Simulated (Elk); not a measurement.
## Collinear magnetic orders of CrCl3 with Elk

Wanted: the moments of CrCl3 and the energy of each order that was tried.

Method: PBE with U = 3.50 eV on Cr d; all-electron APW+lo, Dirac cores, scalar-relativistic bands, in Elk 11.2.3 (patched build).

## 1. Set-up

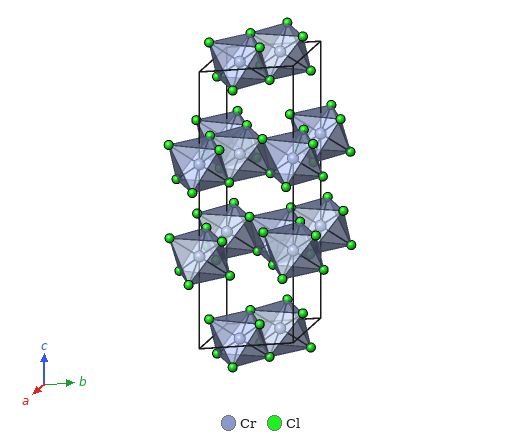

The cell as given, slightly off an axis (chromium light blue, chlorine green). This picture shows the conventional cell, with its axes. Some periodic images of atoms are drawn too.

Structure file:

```cif
data_structure
_symmetry_space_group_name_H-M 'R-3:H'
_symmetry_Int_Tables_number 148
_cell_length_a 5.9961
_cell_length_b 5.9961
_cell_length_c 17.8852
_cell_angle_alpha 90.000
_cell_angle_beta 90.000
_cell_angle_gamma 120.000
_cell_volume 556.88
loop_
_atom_site_label
_atom_site_type_symbol
_atom_site_symmetry_multiplicity
_atom_site_Wyckoff_symbol
_atom_site_fract_x
_atom_site_fract_y
_atom_site_fract_z
_atom_site_occupancy
Cr1 Cr 6 c 0.33333 0.66667 0.33320 1
Cl1 Cl 18 f 0.31069 0.97765 0.25866 1
```

The cell comes from a database of computed structures and need not be the stable phase.

## 2. Run 1 (ferro ++)

The parallel start comes first: it fits the smallest cell, keeps the most symmetry and shows whether parallel moments form. A Hubbard U of customary size acts on the open shell; it was not fitted to this crystal.

Moments are seeded by fields in the spheres (the last three columns under atoms), set against the wanted direction and reduced each loop.

The input, elk.in:

```
tasks
  0
  33
  73

xctype
  20

rgkmax
  7.0

nempty
  8

swidth
  0.001837

reducebf
  0.6

epsengy
  1e-05

maxscl
  100

lmaxi
  3

lmaxo
  10

lmaxapw
  10

spinpol
  .true.

sppath
  './'

avec
  5.66550291477 3.27097963298 11.26604901093
  -5.66550291477 3.27097963298 11.26604901093
  0.00000000000 -6.54195926596 11.26604901093

atoms
  2
  'Cr.in'
  2
  0.3334694100 0.3334694100 0.3334694100   0.000000 0.000000 -0.300000
  0.6665305900 0.6665305900 0.6665305900   0.000000 0.000000 -0.300000
  'Cl.in'
  6
  0.7189922000 0.0743753200 0.4306540800   0.000000 0.000000 0.000000
  0.9256246800 0.5693459200 0.2810078000   0.000000 0.000000 0.000000
  0.0743753200 0.4306540800 0.7189922000   0.000000 0.000000 0.000000
  0.5693459200 0.2810078000 0.9256246800   0.000000 0.000000 0.000000
  0.2810078000 0.9256246800 0.5693459200   0.000000 0.000000 0.000000
  0.4306540800 0.7189922000 0.0743753200   0.000000 0.000000 0.000000

ngridk
  6 6 6

dft+u
  1 1
  1 2 0.128623 0.000000

plot3d
  0 0 0
  1 0 0
  0 1 0
  0 0 1
  35 35 35
```

The run is started by

```
OMP_NUM_THREADS=16 elk
```

Numbers of over 12 decimals in the logs are rounded to 6 here.

What it wrote:

```text
Warning(init1): few empty states an atom for a second variation :    8.000000000
 they are its basis, with spin, DFT+U, afieldc (12 by default), in Hartree-Fock and RDMFT; 30 and more for pressures

--- INFO.OUT ---
┌─────────────────────────┐
│ Elk code version 11.2.3 │
└─────────────────────────┘

All units are atomic (Hartree, Bohr, etc.)

┌─────────────────────────────────────────────────┐
│ Ground-state run starting from atomic densities │
└─────────────────────────────────────────────────┘

Lattice vectors :
   5.665502915       3.270979633       11.26604901
  -5.665502915       3.270979633       11.26604901
   0.000000000      -6.541959266       11.26604901

Reciprocal lattice vectors :
  0.5545125827      0.3201479889      0.1859032479
 -0.5545125827      0.3201479889      0.1859032479
  0.7889288700E-17 -0.6402959778      0.1859032479

Unit cell volume      :    1252.677261
Brillouin zone volume :   0.1980160583

Muffin-tin inner radius fraction :   0.1000000000E-01

Nuclei treated as point charges

Species : 1 (Cr)
 parameters loaded from : Cr.in
 name : chromium
 nuclear charge    :   -24.00000000
 electronic charge :    24.00000000
 atomic mass :    94783.09202
 muffin-tin radius :    2.291611510
 number of radial points in muffin-tin :    993
 inner part over the whole radius :   0.9993740016E-02
 number on inner part of muffin-tin    :    699
 approximate nuclear radius :   0.6987106690E-04
 number of mesh points to nuclear radius :    329
 atomic positions (lattice), magnetic fields (Cartesian) :
  1 :   0.33346941  0.33346941  0.33346941    0.00000000  0.00000000 -0.30000000
  2 :  -0.33346941 -0.33346941 -0.33346941    0.00000000  0.00000000 -0.30000000

Species : 2 (Cl)
 parameters loaded from : Cl.in
 name : chlorine
 nuclear charge    :   -17.00000000
 electronic charge :    17.00000000
 atomic mass :    64626.86550
 muffin-tin radius :    2.100643884
 number of radial points in muffin-tin :    793
 inner part over the whole radius :   0.9938128158E-02
 number on inner part of muffin-tin    :    554
 approximate nuclear radius :   0.6305718926E-04
 number of mesh points to nuclear radius :    253
 atomic positions (lattice), magnetic fields (Cartesian) :
  1 :  -0.28100780  0.07437532  0.43065408    0.00000000  0.00000000  0.00000000
  2 :  -0.07437532 -0.43065408  0.28100780    0.00000000  0.00000000  0.00000000
  3 :   0.07437532  0.43065408 -0.28100780    0.00000000  0.00000000  0.00000000
  4 :  -0.43065408  0.28100780 -0.07437532    0.00000000  0.00000000  0.00000000
  5 :   0.28100780 -0.07437532 -0.43065408    0.00000000  0.00000000  0.00000000
  6 :   0.43065408 -0.28100780  0.07437532    0.00000000  0.00000000  0.00000000

Total number of atoms per unit cell :    8
Total muffin-tin volume :    333.7872930
 ratio of muffin-tin to unit cell volume :   0.2664591300

Spin treatment :
 spin-polarised
 global magnetic field (Cartesian) :    0.000000000       0.000000000       0.000000000
 collinear magnetisation in z-direction

Number of Bravais lattice symmetries :   12
Number of crystal symmetries         :    6
Crystal has inversion symmetry
Real symmetric eigensolver will be used

k-point grid :      6     6     6
k-point offset :    0.000000000       0.000000000       0.000000000
k-point set is reduced with full crystal symmetry group
Total number of k-points :       40

Muffin-tin radius times maximum |G+k| :    7.000000000
 using average radius
Maximum |G+k| for APW functions       :    3.258260239
Maximum (1/2)|G+k|²                   :    5.308129892
Maximum |G| for potential and density :    12.00000000
Constant for pseudocharge density :    7
 order of it for each species :   14  14
 order of it for pair densities of each species (exact exchange by exxq0 0: 18) :   11   9
Radial integration step length :    1

G-vector grid sizes :     50    50    50
Number of G-vectors :    36529

Maximum angular momentum used for
 APW functions            :   10
 outer part of muffin-tin :   10
 inner part of muffin-tin :    3

Total nuclear charge    :   -150.0000000
Total core charge       :    80.00000000
Total valence charge    :    70.00000000
Total excess charge     :    0.000000000
Total electronic charge :    150.0000000

Effective Wigner radius, rₛ :    1.258596274

Number of empty states         :     64
Total number of valence states :    200
Total number of core states    :     80

Third-order local-orbitals added for an l without core states : T
Total number of local-orbitals :     76

Exchange-correlation functional :     20     0     0
 Perdew-Burke-Ernzerhof, Phys. Rev. Lett. 77, 3865 (1996)
 gradient requirement :    1
 generalised gradient approximation (GGA)

DFT+U calculation
 fully localised limit (FLL)
 see Phys. Rev. B 52, R5467 (1995)
 species : 1 (Cr), l = 2, U =   0.12862300, J =   0.00000000

Smearing type :    3
 Fermi-Dirac
Smearing width :   0.1837000000E-02
Effective electronic temperature (K) :    580.0787206

Mixing type :    3
 Broyden mixing, J. Phys. A: Math. Gen. 17, L317 (1984)

Kohn-Sham potential initialised from atomic data

┌──────────────────────────────┐
│ Self-consistent loop started │
└──────────────────────────────┘

┌─────────────────┐
│ Loop number : 1 │
└─────────────────┘

Energies :
 Fermi                       :     0.80972974164083E-01
 sum of occupied eigenvalues :     -2812.5195165075
 electron kinetic            :      4899.2041561458
 core electron kinetic       :      4595.6130920474
 Coulomb                     :     -9505.1228137818
 Coulomb potential           :     -7380.1681246790
 nuclear-nuclear             :     -633.33498166773
 electron-nuclear            :     -10378.350270929
 Hartree                     :      1506.5624388152
 Madelung                    :     -5815.0387514423
 xc potential                :     -331.33786426524
 xc effective B-field        :    -0.294511
 external B-field            :      0.000000
 exchange                    :     -259.70829325804
 correlation                 :     -6.134420
 DFT+U                       :     0.257197
 electron entropic           :    -0.28696996347219E-04
 total energy                :     -4871.5042026087
 (external B-field energy excluded from total)

Density of states at Fermi energy :    1.083948728
 (states/Hartree/unit cell)

Estimated indirect band gap :   0.2097912092E-01
 from k-point 17 to k-point 4
Estimated direct band gap   :   0.2169234701E-01
 at k-point 4

Charges :
 core                        :    80.00000000
 valence                     :    70.00000000
 interstitial                :    13.41610856
 muffin-tins (core leakage)
  species : 1 (Cr)
   atom 1                    :    21.50364430     ( -0.2207884915E-06)
[...]
DFT+U                       :     0.276459
 electron entropic           :    -0.46600028599461E-11
 total energy                :     -4880.2956566453
 (external B-field energy excluded from total)

Density of states at Fermi energy :   0.5657189923E-07
 (states/Hartree/unit cell)

Estimated indirect band gap :   0.8777783234E-01
 from k-point 17 to k-point 21
Estimated direct band gap   :   0.8821251902E-01
 at k-point 17

Charges :
 core                        :    80.00000000
 valence                     :    70.00000000
 interstitial                :    13.33023264
 muffin-tins (core leakage)
  species : 1 (Cr)
   atom 1                    :    21.48603007     ( -0.2207885430E-06)
   atom 2                    :    21.48603007     ( -0.2207885430E-06)
  species : 2 (Cl)
   atom 1                    :    15.61628454     (  0.3182319132E-04)
   atom 2                    :    15.61628454     (  0.3182319132E-04)
   atom 3                    :    15.61628454     (  0.3182319132E-04)
   atom 4                    :    15.61628454     (  0.3182319132E-04)
   atom 5                    :    15.61628454     (  0.3182319132E-04)
   atom 6                    :    15.61628454     (  0.3182319132E-04)
 total in muffin-tins        :    136.6697674
 total calculated charge     :    149.9998046
 total charge                :    150.0000000
 error                       :   0.1953814325E-03

Moments :
 interstitial                :   0.7212061358
 muffin-tins
  species : 1 (Cr)
   atom 1                    :    2.548655360
   atom 2                    :    2.548655360
  species : 2 (Cl)
   atom 1                    :   0.3024751672E-01
   atom 2                    :   0.3024751672E-01
   atom 3                    :   0.3024751672E-01
   atom 4                    :   0.3024751672E-01
   atom 5                    :   0.3024751672E-01
   atom 6                    :   0.3024751672E-01
 total in muffin-tins        :    5.278795820
 total moment                :    6.000001955

RMS change in Kohn-Sham potential (target) :    2.657474587     (  0.1000000000E-05)
Absolute change in total energy (target)   :    8.791454037     (  0.1000000000E-04)

[... loops 3 to 20 left out ...]

┌──────────────────┐
│ Loop number : 21 │
└──────────────────┘

Energies :
 Fermi                       :     0.68733694252368E-01
 sum of occupied eigenvalues :     -2801.9413588580
 electron kinetic            :      4909.2042272935
 core electron kinetic       :      4594.0407800708
 Coulomb                     :     -9513.6709281349
 Coulomb potential           :     -7365.7052926446
 nuclear-nuclear             :     -633.33498166773
 electron-nuclear            :     -10409.768754918
 Hartree                     :      1529.4328084509
 Madelung                    :     -5830.8182818126
 xc potential                :     -345.05524355234
 xc effective B-field        :    -0.385050
 external B-field            :      0.000000
 exchange                    :     -260.69420039760
 correlation                 :     -6.145597
 DFT+U                       :     0.351687
 electron entropic           :    -0.44510950991758E-11
 total energy                :     -4870.9548109975
 (external B-field energy excluded from total)

Density of states at Fermi energy :   0.5473700635E-07
 (states/Hartree/unit cell)

Estimated indirect band gap :   0.9928997905E-01
 from k-point 4 to k-point 16
Estimated direct band gap   :   0.1002955094
 at k-point 31

Charges :
 core                        :    80.00000000
 valence                     :    70.00000000
 interstitial                :    12.88095014
 muffin-tins (core leakage)
  species : 1 (Cr)
   atom 1                    :    22.32909625     ( -0.2207927654E-06)
   atom 2                    :    22.32909625     ( -0.2207927654E-06)
  species : 2 (Cl)
   atom 1                    :    15.41014289     (  0.3217110235E-04)
   atom 2                    :    15.41014289     (  0.3217110235E-04)
   atom 3                    :    15.41014289     (  0.3217110235E-04)
   atom 4                    :    15.41014289     (  0.3217110235E-04)
   atom 5                    :    15.41014289     (  0.3217110235E-04)
   atom 6                    :    15.41014289     (  0.3217110235E-04)
 total in muffin-tins        :    137.1190499
 total calculated charge     :    149.9998008
 total charge                :    150.0000000
 error                       :   0.1991632455E-03

Moments :
 interstitial                :   0.3749322704
 muffin-tins
  species : 1 (Cr)
   atom 1                    :    2.914898626
   atom 2                    :    2.914898626
  species : 2 (Cl)
   atom 1                    :  -0.3412135168E-01
   atom 2                    :  -0.3412135168E-01
   atom 3                    :  -0.3412135168E-01
   atom 4                    :  -0.3412135168E-01
   atom 5                    :  -0.3412135168E-01
   atom 6                    :  -0.3412135168E-01
 total in muffin-tins        :    5.625069142
 total moment                :    6.000001413

RMS change in Kohn-Sham potential (target) :   0.6038104026E-07 (  0.1000000000E-05)
Absolute change in total energy (target)   :   0.4816994988E-05 (  0.1000000000E-04)

Convergence targets achieved

┌──────────────────┐
│ Loop number : 22 │
└──────────────────┘

Energies :
 Fermi                       :     0.68733715182623E-01
 sum of occupied eigenvalues :     -2801.9413574096
 electron kinetic            :      4909.2042287668
 core electron kinetic       :      4594.0407812352
 Coulomb                     :     -9513.6709265828
 Coulomb potential           :     -7365.7052968276
 nuclear-nuclear             :     -633.33498166773
 electron-nuclear            :     -10409.768747669
 Hartree                     :      1529.4328027537
 Madelung                    :     -5830.8182781690
 xc potential                :     -345.05523931253
 xc effective B-field        :    -0.385050
 external B-field            :      0.000000
 exchange                    :     -260.69420028845
 correlation                 :     -6.145597
 DFT+U                       :     0.351687
 electron entropic           :    -0.44510985766720E-11
 total energy                :     -4870.9548078484
 (external B-field energy excluded from total)

Density of states at Fermi energy :   0.5473702336E-07
 (states/Hartree/unit cell)

Estimated indirect band gap :   0.9928992116E-01
 from k-point 4 to k-point 16
Estimated direct band gap   :   0.1002954571
 at k-point 31

Charges :
 core                        :    80.00000000
 valence                     :    70.00000000
 interstitial                :    12.88095012
 muffin-tins (core leakage)
  species : 1 (Cr)
   atom 1                    :    22.32909599     ( -0.2207930052E-06)
   atom 2                    :    22.32909599     ( -0.2207930052E-06)
  species : 2 (Cl)
   atom 1                    :    15.41014298     (  0.3217110528E-04)
   atom 2                    :    15.41014298     (  0.3217110528E-04)
   atom 3                    :    15.41014298     (  0.3217110528E-04)
   atom 4                    :    15.41014298     (  0.3217110528E-04)
   atom 5                    :    15.41014298     (  0.3217110528E-04)
   atom 6                    :    15.41014298     (  0.3217110528E-04)
 total in muffin-tins        :    137.1190499
 total calculated charge     :    149.9998008
 total charge                :    150.0000000
 error                       :   0.1991632688E-03

Moments :
 interstitial                :   0.3749316827
 muffin-tins
  species : 1 (Cr)
   atom 1                    :    2.914899162
   atom 2                    :    2.914899162
  species : 2 (Cl)
   atom 1                    :  -0.3412143219E-01
   atom 2                    :  -0.3412143219E-01
   atom 3                    :  -0.3412143219E-01
   atom 4                    :  -0.3412143219E-01
   atom 5                    :  -0.3412143219E-01
   atom 6                    :  -0.3412143219E-01
 total in muffin-tins        :    5.625069730
 total moment                :    6.000001413

┌──────────────────────────────┐
│ Self-consistent loop stopped │
└──────────────────────────────┘

Wrote STATE.OUT
```

Run time: 9.7 min. Hardware: 16 threads of Arm Neoverse V2, shared host; peak memory 2.4 GiB; 1.9 h of CPU time.

Spin moment in the muffin-tin sphere by atom:

```tsv
atom	spin moment in the muffin-tin sphere (μB)
Cr1	2.91
Cr2	2.91
Cl3	-0.03
Cl4	-0.03
Cl5	-0.03
Cl6	-0.03
Cl7	-0.03
Cl8	-0.03
```

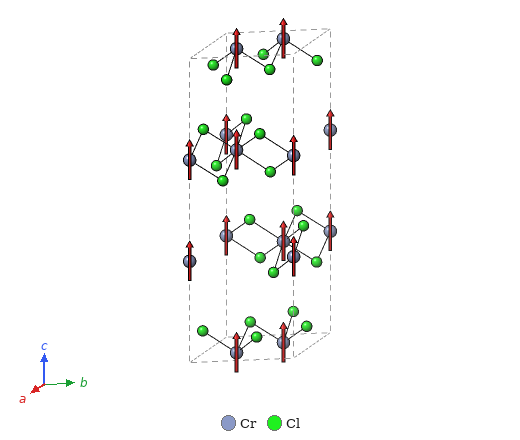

Spin moment in the muffin-tin sphere as arrows, the longest 2.91 μB. Up and down stand for the sign. Arrows give size and sign along the axis of quantisation, drawn up and down the page. Bonds to atoms that aren't drawn are left out. Some periodic images of atoms are drawn too.

Numbers from this step:

```
density of states at the Fermi level : 2.01e-9 states/eV/cell
moment between the spheres           : 0.3749 μB
magnetization                        : 6.000 μB
final state                          : ferromagnetic
```

After 22 cycles the largest moment stands at 2.91 μB.

(Continued in part 2 of 2.)

[Logs and program files are shortened in this print: banners, set-up blocks, solver, clock and traceback lines can be left out without a mark of their own.]

[Logs are printed without paths, hosts, clocks, repeated set-up lines and the standing remarks that a program may print on its own settings, such as how far it seeks lower states.]

[Hosts, paths, dates, database ids (printed as entryN), source tags and the programs' standing remarks are cut or masked in the printed files.]

[Where a cell is said to come from a database of computed structures, the database is the Materials Project.]
